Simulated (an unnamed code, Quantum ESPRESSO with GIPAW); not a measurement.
# 19F and 17O NMR of SeOF2, calculated, part 2 of 2

The task is to compute the NMR parameters of SeOF2 site by site.

Quantum ESPRESSO with GIPAW; PBEsol.

So far. Step 3 (Shieldings): In this run the largest span is that of Se (site symmetry 1), with principal values -298.3, -92.0 and 877.4 ppm. On F(1) the most shielded direction lies 5° off its short bond to Se. On F(2) the most shielded direction lies 5° off its short bond to Se.

## Step 4: Quadrupolar couplings

Level of this step: DFT, PBEsol, plane-wave PAW, default files, scalar-relativistic, field gradients (unnamed code).

17O has a quadrupole moment, which couples to the field gradient and broadens the lines. The gradient is a property of the ground-state density and needs no response; it is taken from a second code that counts the whole PAW charge. C_Q = eQV_zz/h, with Q = -0.02558 barn for 17O.

This step: DFT, PBEsol, plane-wave PAW, default files (PAW set soft_2), scalar-relativistic, field gradients (unnamed code), on the same atoms.

input.yaml

```yaml
crystal:
  lattice:
    - [5.65, 0.0, 0.0]
    - [0.0, 7.46, 0.0]
    - [0.0, 0.0, 6.24]
  atoms:
    - { symbol: Se, position: [0.542683247, 0.8200485734, 0.2426840881] }
    - { symbol: Se, position: [0.457316753, 0.1799514266, 0.7426840881] }
    - { symbol: Se, position: [0.957316753, 0.8200485734, 0.7426840881] }
    - { symbol: Se, position: [0.042683247, 0.1799514266, 0.2426840881] }
    - { symbol: F, position: [0.3776474033, 0.7287744036, 0.0265634031] }
    - { symbol: F, position: [0.6223525967, 0.2712255964, 0.5265634031] }
    - { symbol: F, position: [0.1223525967, 0.7287744036, 0.5265634031] }
    - { symbol: F, position: [0.8776474033, 0.2712255964, 0.0265634031] }
    - { symbol: F, position: [0.6594482022, 0.6082811528, 0.3028059675] }
    - { symbol: F, position: [0.3405517978, 0.3917188472, 0.8028059675] }
    - { symbol: F, position: [0.8405517978, 0.6082811528, 0.8028059675] }
    - { symbol: F, position: [0.1594482022, 0.3917188472, 0.3028059675] }
    - { symbol: O, position: [0.7614727112, 0.911616672, 0.1099465413] }
    - { symbol: O, position: [0.2385272888, 0.088383328, 0.6099465413] }
    - { symbol: O, position: [0.7385272888, 0.911616672, 0.6099465413] }
    - { symbol: O, position: [0.2614727112, 0.088383328, 0.1099465413] }
kpoints:
  mp_grid: { grid: [3, 3, 3] }
scf:
  occupations: { method: fixed }
hamiltonian:
  xc: pbesol
  pseudopotentials: { kind: paw, frozen_core: stored }
output:
  forces: false
  stress: false
  efg: { quadrupole_moments_barn: { O: -0.02558 } }
```

Started as:

```sh
dft run input.yaml --threads 4 --pin off --max-ram 16384MiB --backend cpu --events-out ev --progress --plain --runs-dir out
```

The log of the run:

```text
[... set-up, SCF cycles and energies left out ...]
--- PAW observables at the nuclei: V_zz in 10²¹ V/m², potentials from the cell's mean, atoms counted from 1 ---
  atom   1  Se V_zz =   -38.484034   η = 0.2537   by run symmetry: allowed
  atom   2  Se V_zz =   -38.484034   η = 0.2537   by run symmetry: allowed
  atom   3  Se V_zz =   -38.484034   η = 0.2537   by run symmetry: allowed
  atom   4  Se V_zz =   -38.484034   η = 0.2537   by run symmetry: allowed
  atom   5  F  V_zz =   +20.851520   η = 0.0328   by run symmetry: allowed
  atom   6  F  V_zz =   +20.851520   η = 0.0328   by run symmetry: allowed
  atom   7  F  V_zz =   +20.851520   η = 0.0328   by run symmetry: allowed
  atom   8  F  V_zz =   +20.851520   η = 0.0328   by run symmetry: allowed
  atom   9  F  V_zz =   +21.203502   η = 0.0516   by run symmetry: allowed
  atom  10  F  V_zz =   +21.203502   η = 0.0516   by run symmetry: allowed
  atom  11  F  V_zz =   +21.203502   η = 0.0516   by run symmetry: allowed
  atom  12  F  V_zz =   +21.203502   η = 0.0516   by run symmetry: allowed
  atom  13  O  V_zz =   +12.511327   η = 0.1679   by run symmetry: allowed   C_q = -7.7385 MHz
  atom  14  O  V_zz =   +12.511327   η = 0.1679   by run symmetry: allowed   C_q = -7.7385 MHz
  atom  15  O  V_zz =   +12.511327   η = 0.1679   by run symmetry: allowed   C_q = -7.7385 MHz
  atom  16  O  V_zz =   +12.511327   η = 0.1679   by run symmetry: allowed   C_q = -7.7385 MHz
[the lines on potentials at the nuclei are left out]
```

The job ended after 4.5 s (4 threads of Arm Neoverse V1, shared host; peak memory 0.71 GiB).

Among nuclei of half-integer spin the second-order effect is largest for 17O on O (spin 5/2, C_Q -7.74 MHz): at 9.4 T it moves the centre of gravity of the MAS line by -123 ppm from δ_iso, and by a quarter of that at twice the field, by δ_Q = −(3/40)(C_Q/ν0)²(1 + η²/3)[I(I+1) − 3/4]/[I²(2I−1)²] × 10⁶ ppm with ν0 = 54.3 MHz.

## Step 5: From shieldings to shifts

Covalently bonded atoms count as neighbours within 1.18 times the sum of their radii. Otherwise a cation's neighbours lie within 1.2 times its shortest bond (1.3 for large cations, each anion's radius taken off where they differ), and an anion's are the cations that count it.

| site | atom no. | atoms in cell | surroundings | bonds (Å) | σ_iso (ppm) | C_Q (MHz) | η_Q |
| --- | --- | --- | --- | --- | --- | --- | --- |
| Se | 1 | 4 | SeF2O | 1.64 to 1.78 | 162.4 | - | - |
| F(1) | 5 | 4 | bound to Se | 1.775 | 71.0 | - | - |
| F(2) | 9 | 4 | bound to Se | 1.753 | 54.2 | - | - |
| O | 13 | 4 | bound to Se | 1.637 | -78.3 | -7.74 | 0.17 |

The 2 F sites spread over 16.9 ppm in shielding, from F(2) (least shielded) to F(1).

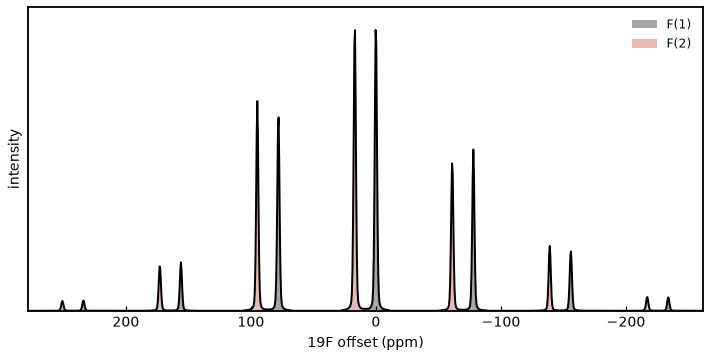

Simulated spectrum: 19F MAS at 62.5 kHz, 20 T (801.6 MHz), lines broadened by 2 ppm; the axis counts ppm from the isotropic position of F(1), as −Δσ; rigid lattice, with dipolar and J couplings left out. Lines over 1.5 % of the strongest (ppm: area): 250.8: 0.03, 233.9: 0.04, 172.8: 0.16, 155.9: 0.16, 94.8: 0.70, 78.0: 0.69, 16.9: 1.00, 0.0: 1.00, -61.1: 0.52, -78.0: 0.54, -139.1: 0.22, -155.9: 0.21, -217.0: 0.05, -233.9: 0.05. Spinning sidebands lie 78.0 ppm apart.

At this broadening the 2 isotropic lines are resolved; in a real sample the residual dipolar coupling among these abundant spins may hide that.

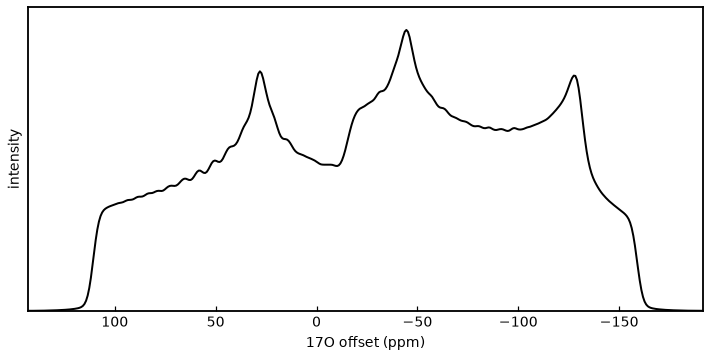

Simulated spectrum: 17O static powder, 18.8 T (108.6 MHz), central transition to second order, lines broadened by 5.4 ppm; the axis counts ppm from the isotropic position of O, as −Δσ; rigid lattice, with dipolar and J couplings and satellite transitions left out. Most prominent maxima (ppm: height): 28: 0.85, -45: 1.00, -128: 0.84.

## Step 6: Results

```json
{
  "19F shielding without shape term": "54.2, 71.0 ppm",
  "17O shielding without shape term": "-78.3 ppm",
  "17O size of C_Q": "7.74 MHz",
  "77Se shielding without shape term": "162.4 ppm"
}
```

In words: 19F has 2 sites, in the ratio 1:1: F(2) (bound to Se) at a shielding of 54.2 and F(1) (bound to Se) at a shielding of 71.0 ppm, shape term left out. A shift needs a reference, δ = σ_ref − σ, fixed on measured compounds; for 19F of this kind at this level too few were at hand, or they scattered too widely about a line, so none is given. No sound run at another cutoff or mesh is at hand, so convergence rests on the f-sum rule and on experience with these files. In PBE checks against another PAW code, field gradients made this way came out (cores as stored) 4 to 9 % larger on O (three silicas and corundum) and 6 % smaller on Al (corundum alone). This build of gipaw.x prints that it is not audited and that its numbers are no references by themselves. It also reports spline_ps as false although the input sets it; why was not traced. The field gradients use PAW files made for PBE.

[Banner, clock, file and message-heading lines were taken out of the pw.x and gipaw.x logs.]

[Logs are printed without paths, hosts, clocks, repeated set-up lines and the standing remarks that a program may print on its own settings, such as how far it seeks lower states.]

[Hosts, paths, dates, database ids (printed as entryN), source tags and the programs' standing remarks are cut or masked in the printed files.]

[Where no reference line passes its bar on scatter, no shift is given, so a measured shift of this compound may stand uncompared.]

[This study's Quantum ESPRESSO runs used a patched development version (8.0dev).]
